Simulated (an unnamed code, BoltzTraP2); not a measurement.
## Band extrema and thermoelectric coefficients of Ga2O3

How do electrons and holes move in Ga2O3? Find the band edges, their curvature and the transport coefficients against doping.

Program: the unnamed code. Level of theory: DFT PBEsol, scalar-relativistic, plane waves, PAW. Results are calculated unless marked as measured.

Experimental background.

For Ga2O3, monoclinic beta (nominally undoped (-201) EFG wafer, 0.65 mm thick, 300 K), “Theoretical and experimental investigation of optical absorption anisotropy in beta-Ga2O3” (2015, arxiv:1511.02601) gives, by polarised optical absorption, Tauc extrapolation: band gap (optical absorption edge, E parallel to [102]) 4.52 eV [Absorption onset of a 0.65 mm thick n-type (-201) wafer, a different sample from the E||c …].

“Cd acceptors in Ga2O3, an atomistic view” (2019, arxiv:1908.09569) quotes from earlier work for Ga2O3, beta, monoclinic (bulk crystal): effective mass (electron, conduction band minimum at Gamma) 0.28 m_e [literature value quoted in passing in the theory part; direction and method not stated].

Report form: the programs' logs are mostly left out.

## 1. Starting point

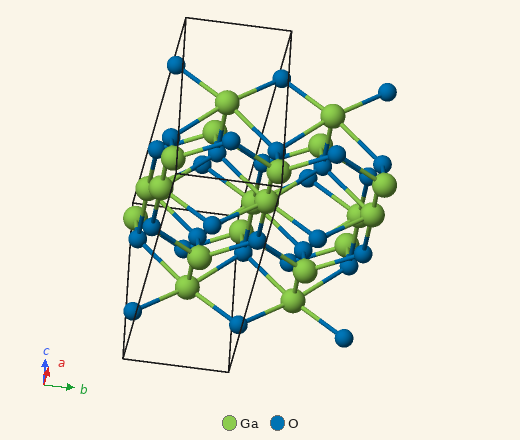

The cell as given, from a free direction (gallium green, oxygen blue). 1×2×1 cells are drawn. This picture shows the conventional cell, with its axes. Some periodic images of atoms are drawn too.

## 2. A first look on a coarse mesh

A coarse mesh with broad smearing shows cheaply whether there is a gap and how far the cell is from rest. The later settings follow from it.

Contents of input.yaml:

```yaml
crystal:
  lattice:
    - [6.107, -1.51855, 0.0]
    - [6.107, 1.51855, 0.0]
    - [-1.385989, 0.0, 5.630009]
  atoms:
    - { symbol: Ga, position: [0.0905, 0.0905, 0.7946] }
    - { symbol: Ga, position: [0.9095, 0.9095, 0.2054] }
    - { symbol: Ga, position: [0.65866, 0.65866, 0.31402] }
    - { symbol: Ga, position: [0.34134, 0.34134, 0.68598] }
    - { symbol: O, position: [0.1645, 0.1645, 0.1098] }
    - { symbol: O, position: [0.8355, 0.8355, 0.8902] }
    - { symbol: O, position: [0.1733, 0.1733, 0.5632] }
    - { symbol: O, position: [0.8267, 0.8267, 0.4368] }
    - { symbol: O, position: [0.4959, 0.4959, 0.2566] }
    - { symbol: O, position: [0.5041, 0.5041, 0.7434] }
kpoints:
  mp_grid: { grid: [6, 6, 4] }
hamiltonian:
  xc: pbesol
scf:
  occupations: { method: gaussian, width: 0.05 }
output:
  forces: true
  stress: true
  eigenvalues: true
```

Started as:

```
$ dft run input.yaml --threads 4 --pin off --max-ram 16384MiB --backend cpu --events-out ev --progress --plain --runs-dir out
```

Run time: 4.2 s. Hardware: 4 threads of Arm Neoverse V1, shared host; peak memory 0.55 GiB; 16 s of CPU time.

This step gave:

| Property | Result |
| --- | --- |
| free energy | -18341.8155 eV |
| pressure | 2.491 GPa |
| energy per atom | -1834.1815 eV |
| volume per atom | 10.44 Å³/atom |
| VBM k | -0.5, -0.5, -0.5 |
| CBM k | 0, 0, 0 |
| gap on the ground-state mesh | 2.344 eV |
| direct gap on the ground-state mesh | 2.355 eV |

Force by atom:

| atom | x (eV/Å) | y (eV/Å) | z (eV/Å) | size |
| --- | --- | --- | --- | --- |
| Ga1 | 0.058 | 0.000 | 0.062 | 0.085 |
| Ga2 | -0.058 | 0.000 | -0.062 | 0.085 |
| Ga3 | -0.016 | 0.000 | 0.056 | 0.059 |
| Ga4 | 0.016 | 0.000 | -0.056 | 0.059 |
| O5 | 0.087 | 0.000 | -0.044 | 0.098 |
| O6 | -0.087 | 0.000 | 0.044 | 0.098 |
| O7 | 0.023 | 0.000 | -0.059 | 0.063 |
| O8 | -0.023 | 0.000 | 0.059 | 0.063 |
| O9 | 0.117 | 0.000 | 0.027 | 0.120 |
| O10 | -0.117 | 0.000 | -0.027 | 0.120 |

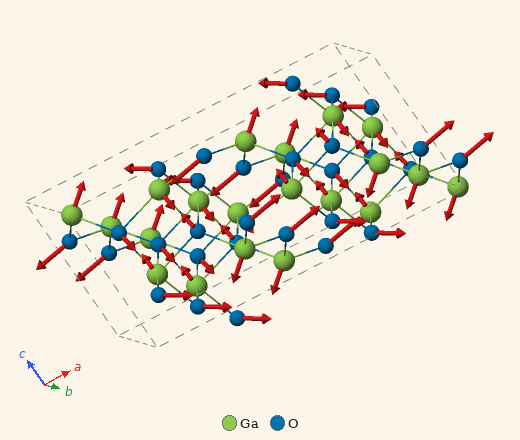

Force as arrows, the longest 0.120 eV/Å. 1×2×1 conventional cells are drawn. Some periodic images of atoms are drawn too.

The cell starts compressed (2.5 GPa), and the mesh shows a gap of 2.34 eV.

## 3. The cell as tabulated

The cell keeps its given size, so that the results do not carry the functional's error in volume. The ions relax in it.

input.yaml: that of step 2 with these lines changed.

```diff
@@ -17,3 +17,3 @@
 kpoints:
-  mp_grid: { grid: [6, 6, 4] }
+  mp_grid: { grid: [10, 10, 6] }
 hamiltonian:
@@ -21,3 +21,3 @@
 scf:
-  occupations: { method: gaussian, width: 0.05 }
+  occupations: { method: gaussian, width: 0.02 }
 output:
@@ -26 +26,10 @@
   eigenvalues: true
+  populations: true
+  write_density: true
+  write_potential: true
+  elf: true
+  volumetric_format: npy
+relax:
+  adjacent_minimum: "off"
+  f_tol: 0.001
+  max_steps: 60
```

The job ended after 1.7 min (4 threads; peak memory 0.95 GiB; 6.8 min of CPU time).

The steps of the relaxation:

| step | energy less that of the first step (eV) | largest force component (eV/Å) |
| --- | --- | --- |
| 1 | 0.0000 | 0.1174 |
| 2 | -0.0026 | 0.0731 |
| 3 | -0.0038 | 0.0226 |
| 4 | -0.0039 | 0.0098 |
| 5 | -0.0040 | 0.0113 |
| 6 | -0.0040 | 0.0009 |
| 7 | -0.0040 | 0.0009 |

Forces are held to the 4 operations that the run works with; a distortion that breaks them can't arise in this run.

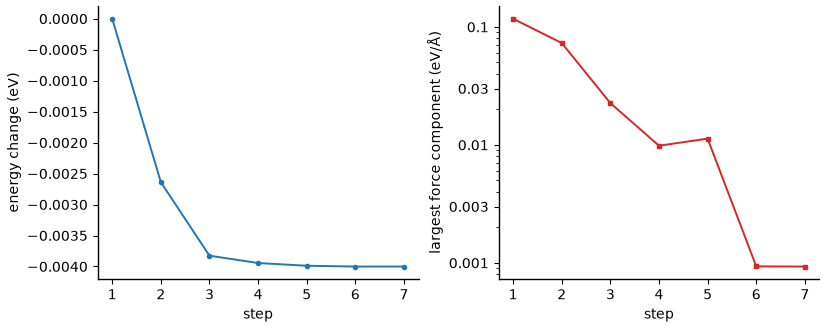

Energy and largest force along the relaxation.

The atoms that moved most (Å):

| atom | dx | dy | dz | length |
| --- | --- | --- | --- | --- |
| O5 | 0.027 | 0.000 | -0.001 | 0.027 |
| O6 | -0.027 | 0.000 | 0.001 | 0.027 |
| O10 | -0.006 | 0.000 | 0.008 | 0.010 |
| O9 | 0.006 | 0.000 | -0.008 | 0.010 |
| O7 | -0.004 | 0.000 | -0.009 | 0.009 |
| O8 | 0.004 | 0.000 | 0.009 | 0.009 |
| Ga1 | 0.006 | 0.000 | 0.006 | 0.008 |
| Ga2 | -0.006 | 0.000 | -0.006 | 0.008 |

Numbers from this step:

```yaml
free_energy: -18341.8202 eV
pressure: 1.915 GPa
energy_per_atom: -1834.1820 eV
vbm_k: 0.4, -0.5, -0.5
gap_on_the_ground_state_mesh: 2.306 eV
direct_gap_on_the_ground_state_mesh: 2.331 eV
```

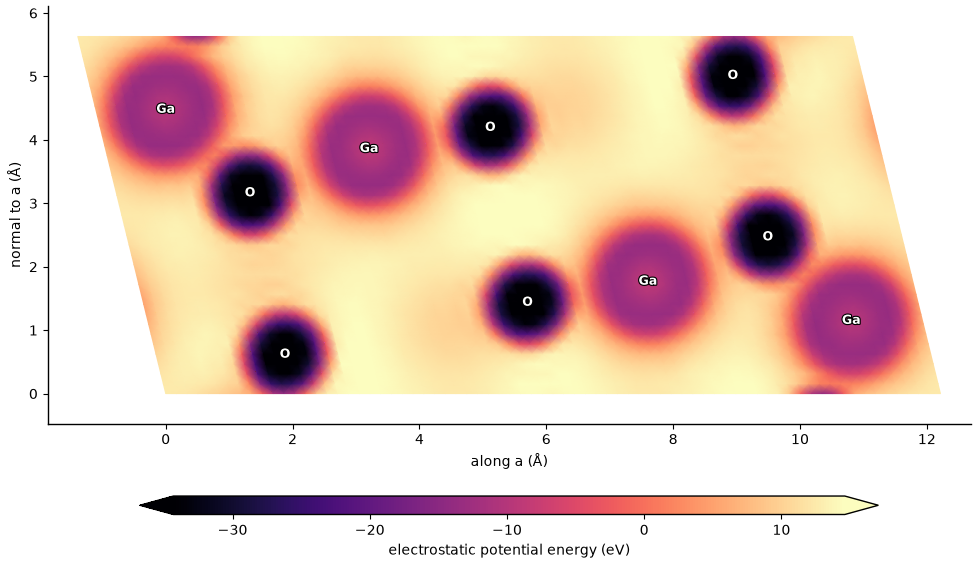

Electrostatic potential energy in the ac plane of the conventional cell at fractional y = 0.000, with atoms of Ga and O within 0.2 Å of it. With pseudopotentials it is smooth inside the atoms' cores, unlike the true potential.

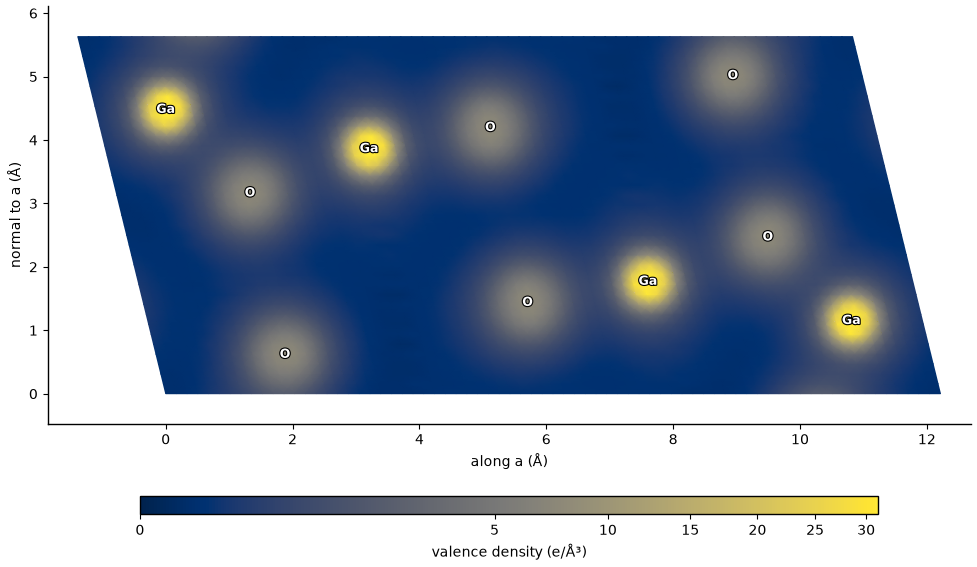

Valence density in the ac plane of the conventional cell at fractional y = 0.000, with atoms of Ga and O within 0.2 Å of it. It is the smooth field of the valence electrons, not physical close to the nuclei. The colour scale is stretched toward low values.

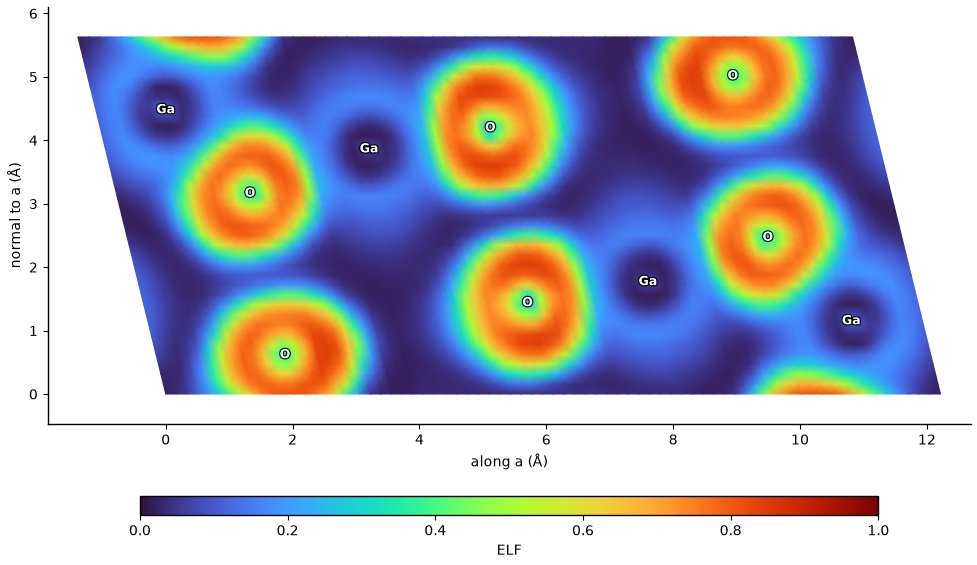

ELF in the ac plane of the conventional cell at fractional y = 0.000, with atoms of Ga and O within 0.2 Å of it. It is the smooth field of the valence electrons, not physical close to the nuclei.

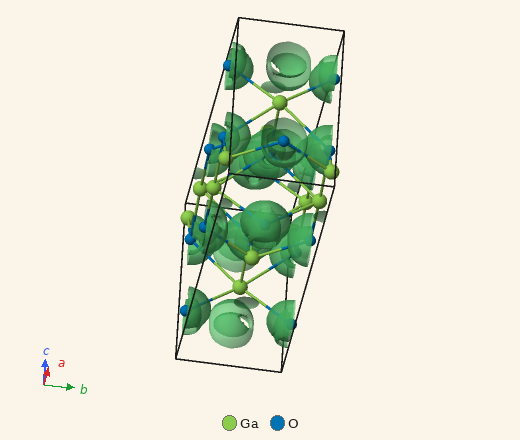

Surface of ELF = 0.77.

The relaxation ends 0.4 meV an atom lower, with a largest force component of 9.3e-4 eV/Å.

## 4. Bands over the whole zone

A mesh of 12×12×8 points at fixed density shows where the extrema lie and feeds the interpolation.

Contents of input.yaml:

```yaml
crystal:
  lattice:
    - [6.107, -1.51855, 0.0]
    - [6.107, 1.51855, 0.0]
    - [-1.385989, 0.0, 5.630009]
  atoms:
    - { symbol: Ga, position: [0.0910826323, 0.0910826323, 0.795580309] }
    - { symbol: Ga, position: [0.9089173677, 0.9089173677, 0.204419691] }
    - { symbol: Ga, position: [0.6588755172, 0.6588755172, 0.3142034553] }
    - { symbol: Ga, position: [0.3411244828, 0.3411244828, 0.6857965447] }
    - { symbol: O, position: [0.1666836196, 0.1666836196, 0.1096435699] }
    - { symbol: O, position: [0.8333163804, 0.8333163804, 0.8903564301] }
    - { symbol: O, position: [0.1728286643, 0.1728286643, 0.5616547945] }
    - { symbol: O, position: [0.8271713357, 0.8271713357, 0.4383452055] }
    - { symbol: O, position: [0.4962133323, 0.4962133323, 0.2550998777] }
    - { symbol: O, position: [0.5037866677, 0.5037866677, 0.7449001223] }
kpoints:
  mp_grid: { grid: [10, 10, 6] }
  band_path:
    path:
      - [[0.0, 0.0, 0.0], [-0.2663944, 0.2663944, 0.0]]
      - [[-0.7336056, -0.2663944, 0.0], [-0.5, -0.5, 0.0], [0.0, 0.0, 0.0], [-0.5, -0.5, 0.5], [-0.74186107, -0.25813893, 0.5]]
      - [[-0.25813893, 0.25813893, 0.5], [0.0, 0.0, 0.5], [0.0, 0.0, 0.0]]
      - [[-0.5, 0.0, 0.5], [0.0, 0.0, 0.0], [-0.5, 0.0, 0.0]]
    npoints: 8
hamiltonian:
  xc: pbesol
scf:
  occupations: { method: gaussian, width: 0.01 }
  n_extra_bands: 16
output:
  eigenvalues: true
  boltztrap: { nscf_kmesh: [12, 12, 8] }
checkpoint:
  read: start.run
  write: ck
  compress: false
  write_wavefunctions: false
  write_every: 100000
```

It took 34 s on 4 threads; peak memory 1.1 GiB; 2.2 min of CPU time.

This step gave:

* free energy: -18341.8203 eV

Electronic bands along the path, in eV, zero at the Fermi level of the run; v1 is the highest filled band, c1 the lowest empty one:

| point | v4 | v3 | v2 | v1 | c1 | c2 | c3 | c4 |
| --- | --- | --- | --- | --- | --- | --- | --- | --- |
| Γ | -1.84 | -1.65 | -1.45 | -1.18 | 1.15 | 4.44 | 5.46 | 5.53 |
| C | -2.02 | -1.93 | -1.65 | -1.28 | 4.53 | 5.21 | 5.67 | 5.88 |
| jump to C2 | -2.02 | -1.93 | -1.65 | -1.28 | 4.53 | 5.21 | 5.67 | 5.88 |
| Y2 | -1.85 | -1.83 | -1.57 | -1.32 | 3.36 | 3.59 | 4.53 | 5.31 |
| Γ | -1.84 | -1.65 | -1.45 | -1.18 | 1.15 | 4.44 | 5.46 | 5.53 |
| M2 | -1.82 | -1.76 | -1.74 | -1.17 | 3.96 | 4.06 | 5.02 | 5.31 |
| D | -2.28 | -2.09 | -2.03 | -1.80 | 5.71 | 5.76 | 6.42 | 6.79 |
| jump to D2 | -2.28 | -2.09 | -2.03 | -1.80 | 5.71 | 5.76 | 6.42 | 6.79 |
| A | -1.86 | -1.81 | -1.65 | -1.47 | 3.55 | 3.66 | 5.52 | 5.96 |
| Γ | -1.84 | -1.65 | -1.45 | -1.18 | 1.15 | 4.44 | 5.46 | 5.53 |
| jump to L2 | -2.25 | -2.25 | -1.91 | -1.82 | 5.68 | 5.70 | 6.58 | 6.76 |
| Γ | -1.84 | -1.65 | -1.45 | -1.18 | 1.15 | 4.44 | 5.46 | 5.53 |
| V2 | -1.93 | -1.89 | -1.63 | -1.28 | 4.39 | 5.26 | 5.99 | 6.27 |

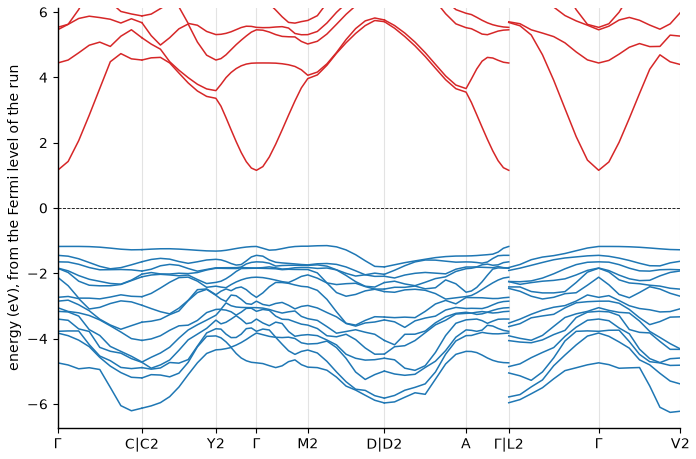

Electronic bands along the path; lines of filled and empty bands in two colours.

The path shows an indirect gap of 2.30 eV (valence top between M2 and D, conduction bottom at Γ). The least direct gap is 2.33 eV.

## 5. Locating the extrema

An extremum need not lie on a mesh point. Small steps around each candidate give slope and curvature, and a Newton step moves towards the true extremum.

input.yaml, the sections that differ from step 4:

```yaml
kpoints:
  mp_grid: { grid: [10, 10, 6] }
output:
  eigenvalues: true
  eigenstates:
    kpoints:
      - [0.416666667, -0.5, -0.5]
      - [0.484461851, -0.432204815, -0.515386177]
      - [0.399808901, -0.483142234, -0.5]
      - [0.416666667, -0.5, -0.4375]
      - [0.452684861, -0.440141324, -0.51087967]
      - [0.476525342, -0.463981806, -0.51087967]
      - [0.464605101, -0.452061565, -0.466685496]
      - [0.464605101, -0.452061565, -0.555073844]
      - [0.404746426, -0.488079759, -0.455805826]
      - [0.404746426, -0.488079759, -0.544194174]
      - [0.348871482, -0.567795185, -0.484613823]
      - [0.433524433, -0.516857766, -0.5]
      - [0.416666667, -0.5, -0.5625]
      - [0.380648473, -0.559858676, -0.48912033]
      - [0.356807991, -0.536018194, -0.48912033]
      - [0.368728232, -0.547938435, -0.533314504]
      - [0.368728232, -0.547938435, -0.444926156]
      - [0.428586907, -0.511920241, -0.544194174]
      - [0.428586907, -0.511920241, -0.455805826]
# crystal, hamiltonian, scf, checkpoint: as in step 4
```

The job ended after 15 s (4 threads; peak memory 0.96 GiB; 58 s of CPU time).

## 6. Locating the extrema

input.yaml, the sections that differ from step 5:

```yaml
output:
  eigenvalues: true
  eigenstates:
    kpoints:
      - [0.450628885, -0.442222616, -0.513797663]
      - [0.47322728, -0.419624221, -0.518926388]
      - [0.445009629, -0.436603361, -0.513797663]
      - [0.450628885, -0.442222616, -0.49296433]
      - [0.462634949, -0.422269724, -0.51742422]
      - [0.470581777, -0.430216551, -0.51742422]
      - [0.466608363, -0.426243138, -0.502692828]
      - [0.466608363, -0.426243138, -0.532155611]
      - [0.446655471, -0.438249203, -0.499066272]
      - [0.446655471, -0.438249203, -0.528529054]
      - [0.42803049, -0.464821011, -0.508668937]
      - [0.45624814, -0.447841871, -0.513797663]
      - [0.450628885, -0.442222616, -0.534630996]
      - [0.43862282, -0.462175508, -0.510171106]
      - [0.430675993, -0.454228681, -0.510171106]
      - [0.434649406, -0.458202094, -0.524902498]
      - [0.434649406, -0.458202094, -0.495439715]
      - [0.454602298, -0.44619603, -0.528529054]
      - [0.454602298, -0.44619603, -0.499066272]
# crystal, kpoints, hamiltonian, scf, checkpoint: as in step 5
```

Run time: 15 s. Hardware: 4 threads; peak memory 0.97 GiB; 57 s of CPU time.

## 7. Curvature at the band edges

Central differences along 13 directions give the curvature at each extremum. Two step lengths are used, which the caption names.

input.yaml, the sections that differ from step 6:

```yaml
output:
  eigenvalues: true
  eigenstates:
    kpoints:
      - [0.0, 0.0, 0.0]
      - [0.007775674, 0.007775674, -0.001764696]
      - [-0.001933478, 0.001933478, 0.0]
      - [0.0, 0.0, 0.00716835]
      - [0.004131056, 0.006865407, -0.001247829]
      - [0.006865407, 0.004131056, -0.001247829]
      - [0.005498232, 0.005498232, 0.00382096]
      - [0.005498232, 0.005498232, -0.006316617]
      [... 151 more points cut here ...]
# crystal, kpoints, hamiltonian, scf, checkpoint: as in step 6
```

Wall time 23 s (4 threads); peak memory 0.96 GiB.

This step gave:

| Quantity | Value |
| --- | --- |
| gap | 2.303 eV |
| least direct gap at the extrema | 2.331 eV |

Principal masses from central differences at 0.008 and 0.03 1/Å; none where several bands meet, where no mass tensor could be fitted or where the gap at the point is too small for a parabola. Band extrema:

| band | point | k1 | k2 | k3 | valleys in the zone | degeneracy | E - E_VBM (eV) | direct gap there (eV) | m1 (m_e) | m2 (m_e) | m3 (m_e) | DOS mass of one valley (m_e) | conductivity mass (m_e) | non-parabolicity (1/eV) |
| --- | --- | --- | --- | --- | --- | --- | --- | --- | --- | --- | --- | --- | --- | --- |
| conduction | Γ | 0 | 0 | 0 | 1 | 1 | 2.303 | 2.331 | 0.224 | 0.233 | 0.245 | 0.234 | 0.233 | - |
| valence | (-0.55,-0.45,0.5) | 0.4492 | -0.4477 | 0.4989 | 2 | 1 | 0 | 5.418 | 2.96 | 3.12 | 4.24 | 3.4 | 3.36 | - |
| valence | Γ | 0 | 0 | 0 | 1 | 1 | -0.0283 | 2.331 | - | - | - | - | - | - |

Cartesian directions of the cell. Directional masses, by row:

| band | point | branch from the edge | offset from the edge (eV) | m along 100 (m_e) | m along 010 (m_e) | m along 001 (m_e) | m along 110 (m_e) | m along 101 (m_e) | m along 011 (m_e) | m along 111 (m_e) |
| --- | --- | --- | --- | --- | --- | --- | --- | --- | --- | --- |
| conduction | Γ | 1 | 0 | 0.232 | 0.245 | 0.225 | 0.238 | 0.231 | 0.234 | 0.236 |
| valence | (-0.55,-0.45,0.5) | 1 | 0 | 2.94 | 3.11 | 4.24 | 3.03 | 3.65 | 3.51 | 3.47 |
| valence | Γ | 1 | 0 | 1.85 | - | 0.306 | 3.64 | 1.18 | 0.663 | 1.8 |

The refined gap is 2.303 eV, 4 meV under the value on the ground-state mesh, which misses an extremum.

[end of part 1 of 3]

[Launcher and loader lines and one remark on files are left out of these logs.]

[Logs are printed without paths, hosts, clocks, repeated set-up lines and the standing remarks that a program may print on its own settings, such as how far it seeks lower states.]

[Hosts, paths, dates, database ids (printed as entryN), source tags and the programs' standing remarks are cut or masked in the printed files.]
